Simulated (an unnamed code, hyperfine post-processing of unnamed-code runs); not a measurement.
# LiMnPO4: paramagnetic NMR shifts, part 2 of 2

Wanted: contact shifts and dipolar anisotropies of 7Li, 31P and 17O in paramagnetic LiMnPO4 at 340 K.

DFT, PBEsol+U, plane-wave PAW, default files, collinear spin, scalar-relativistic.

So far. Step 3 (Reversing single moments): In mean-field theory Θ = ΔE (S + 1) / (6 S k_B): Θ = -32 K. Couplings between an ion and its own images are missing, but in this cell they lie beyond the nearest magnetic neighbours. Θ = 0 is used for the shifts.

## Step 4: Other levels of theory

Spin transfer to the ligands hangs on how far the functional delocalises the open shell, so other levels show how much the fields depend on it.

Contact fields (T) with all moments parallel; times on 8 threads of Intel Xeon 6975P-C (Granite Rapids), shared host.

```tsv
level	moment (μB)	time	Li	P	O(1)	O(2)
PBEsol +U Mn 3.9 eV	20.00	18 s	0.00331	3.15	5.20	2.20
LDA +U Mn 3 eV	20.00	14 s	0.00498	3.13	5.31	2.23
PBEsol	20.00	17 s	0.0120	3.89	6.78	3.02
```

## Step 5: Shifts at temperature

The shift is δ = B · g μB (S + 1) / (3 k_B (T − Θ)) with g = 2; at 340 K and Θ = 0 K one tesla gives 4610 ppm. The anisotropy is a sum over point dipoles on the Mn ions, scaled alike; on atoms bound to Mn, spin in their own p shell adds an anisotropy that this leaves out.

```tsv
site	nucleus	δ_iso (ppm)	with the calculated Θ	reduced anisotropy (ppm)	asymmetry
Li	7Li	15	14	1800	0.02
P	31P	14500	13200	-924	0.38
O(1)	17O	24000	21900	-3940	0.77
O(2)	17O	10200	9280	2360	0.09
```

The reduced anisotropy is δ_zz − δ_iso, with zz the principal value farthest from δ_iso. The Weiss constant adds its own doubt: exchange couplings from semilocal functionals with a U can miss even their sign, and a Θ lower by 100 K would lower every shift by 23 %.

7Li MAS at 2.35 T (38.9 MHz), 30 kHz, 340 K; contact and dipolar shift alone, no orbital or quadrupolar part; lines under 1.5 % of the strongest are left out. Lines of the NMR spectrum (strongest = 100):

```tsv
position (ppm)	label	intensity
-1527.6	Li -2	6.6
-756.2	Li -1	63
15.3	Li centre	100
786.7	Li +1	30
1558.1	Li +2	19
2329.6	Li +3	3.0
```

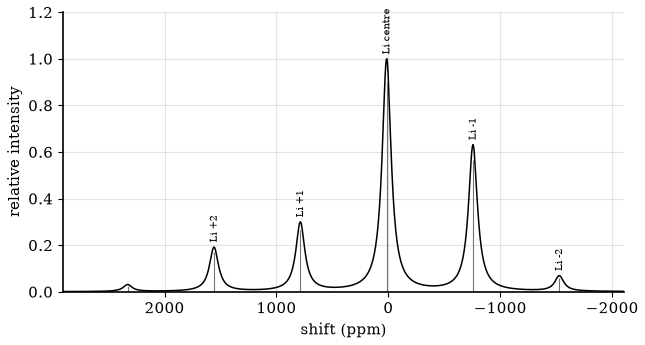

The NMR spectrum, broadened with Lorentzians of width 96 ppm; bars mark the lines.

31P MAS at 2.35 T (40.5 MHz), 30 kHz, 340 K; contact and dipolar shift alone, no orbital or quadrupolar part; lines under 1.5 % of the strongest are left out. NMR lines, with heights relative to the strongest:

```tsv
position (ppm)	label	intensity
13021.2	P -2	2.8
13761.2	P -1	10
14501.2	P centre	100
15241.2	P +1	14
```

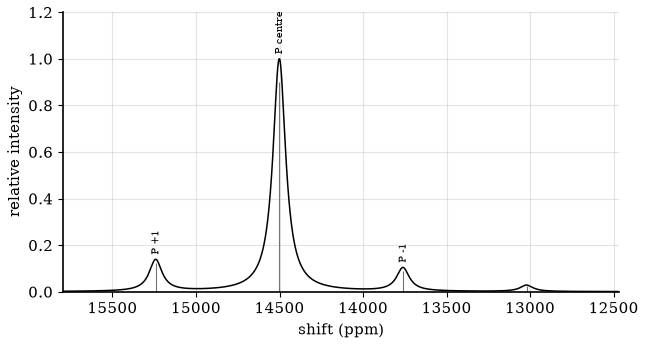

The NMR spectrum, broadened with Lorentzians of width 92 ppm; bars mark the lines.

## Step 6: A run that failed

One trial run was spoilt on purpose (a density cutoff under four times the waves').

input.yaml

```yaml
crystal:
  lattice:
    - [4.400971, 0.0, 0.0]
    - [0.0, 14.704735, 0.0]
    - [0.0, 0.0, 4.861678]
  atoms:
    - { symbol: Mn, position: [0.5, 0.4297490971, 0.75], spin: 5.0 }
    - { symbol: Mn, position: [0.0, 0.0702509029, 0.25], spin: 5.0 }
    - { symbol: Mn, position: [0.5, 0.5702509029, 0.25], spin: 5.0 }
    - { symbol: Mn, position: [0.0, 0.9297490971, 0.75], spin: 5.0 }
    - { symbol: P, position: [0.5, 0.1132753915, 0.75] }
    - { symbol: P, position: [0.5, 0.8867246085, 0.25] }
    - { symbol: P, position: [0.0, 0.6132753915, 0.75] }
    - { symbol: P, position: [0.0, 0.3867246085, 0.25] }
    - { symbol: O, position: [0.2665002275, 0.9461004616, 0.0923799572] }
    - { symbol: O, position: [0.2665002275, 0.0538995384, 0.5923799572] }
    - { symbol: O, position: [0.2334997725, 0.4461004616, 0.0923799572] }
    - { symbol: O, position: [0.2334997725, 0.5538995384, 0.5923799572] }
    - { symbol: O, position: [0.7665002275, 0.5538995384, 0.9076200428] }
    - { symbol: O, position: [0.7665002275, 0.4461004616, 0.4076200428] }
    - { symbol: O, position: [0.7334997725, 0.9461004616, 0.4076200428] }
    - { symbol: O, position: [0.7334997725, 0.0538995384, 0.9076200428] }
    - { symbol: O, position: [0.1809020553, 0.6728163429, 0.9601757067] }
    - { symbol: O, position: [0.1809020553, 0.3271836571, 0.4601757067] }
    - { symbol: O, position: [0.3190979447, 0.8271836571, 0.4601757067] }
    - { symbol: O, position: [0.3190979447, 0.1728163429, 0.9601757067] }
    - { symbol: O, position: [0.6809020553, 0.8271836571, 0.0398242933] }
    - { symbol: O, position: [0.6809020553, 0.1728163429, 0.5398242933] }
    - { symbol: O, position: [0.8190979447, 0.6728163429, 0.5398242933] }
    - { symbol: O, position: [0.8190979447, 0.3271836571, 0.0398242933] }
    - { symbol: Li, position: [0.5, 0.7487456522, 0.75] }
    - { symbol: Li, position: [0.5, 0.2512543478, 0.25] }
    - { symbol: Li, position: [0.0, 0.7512543478, 0.25] }
    - { symbol: Li, position: [0.0, 0.2487456522, 0.75] }
magnetization:
  spin_polarized: true
kpoints:
  mp_grid: { grid: [5, 2, 4] }
scf:
  lower_state_search: "off"
  occupations: { method: fermi_dirac, width: 0.02 }
  max_iter: 100
hamiltonian:
  xc: pbesol
  hubbard: [{ species: Mn, l: d, u_eff: 3.9 }]
output:
  efg:
    contact_densities: true
    quadrupole_moments_barn: { Mn: 0.33, O: -0.02558, Li: -0.0401 }
  forces: true
basis:
  ecutrho_ratio: 0
```

Run with:

```
$ dft run input.yaml --threads 8 --pin off --max-ram 16384MiB --backend cpu --events-out ev --progress --plain --runs-dir out
```

Log:

```text
Error: invalid value for `basis.ecutrho_ratio`: must be in [1, 1024]; got 0
```

Wall time 0.1 s (8 threads of Intel Xeon 6975P-C (Granite Rapids), shared host); peak memory 0.11 GiB.

The program refused it. It gives no fields.

## Step 7: What came out

```json
{"spin of Mn": "2.50", "Weiss constant, mean field (rough, not used)": "-32 K", "7Li contact shift at 340 K, Θ = 0 K": "15 ppm", "31P contact shift at 340 K, Θ = 0 K": "14500 ppm", "17O contact shift at 340 K, Θ = 0 K": "24000, 10200 ppm"}
```

**Reading.** At 340 K the Mn moments shift 7Li on Li by 15 ppm, 31P on P by 14500 ppm, 17O on O(1) by 24000 ppm and 17O on O(2) by 10200 ppm, scaled with a pure Curie law. No measured Weiss constant is at hand, and the one from single flips is too rough to scale with, so the shifts are given for a pure Curie law; each 30 K of Θ would move them by about 9 %. The calculated Θ of -32 K would multiply them by 0.91. Over the levels shown that keep the moment, the field at Li runs from 0.00331 T (PBEsol +U Mn 3.9 eV) to 0.0120 T (PBEsol). All this holds only well above the ordering temperature and the strongest exchange, neither of which is computed. The orbital (chemical) shift and the pseudocontact shift from g anisotropy are not included. For anions bound to the magnetic ion the point-dipole anisotropy lacks the spin in their own p orbitals, and their lines are broad and relax fast. The dipole sum is for a spherical crystallite; bulk susceptibility, which broadens real lines, and quadrupolar couplings are left out.

[Logs are printed without paths, hosts, clocks, repeated set-up lines and the standing remarks that a program may print on its own settings, such as how far it seeks lower states.]

[Hosts, paths, dates, database ids (printed as entryN), source tags and the programs' standing remarks are cut or masked in the printed files.]
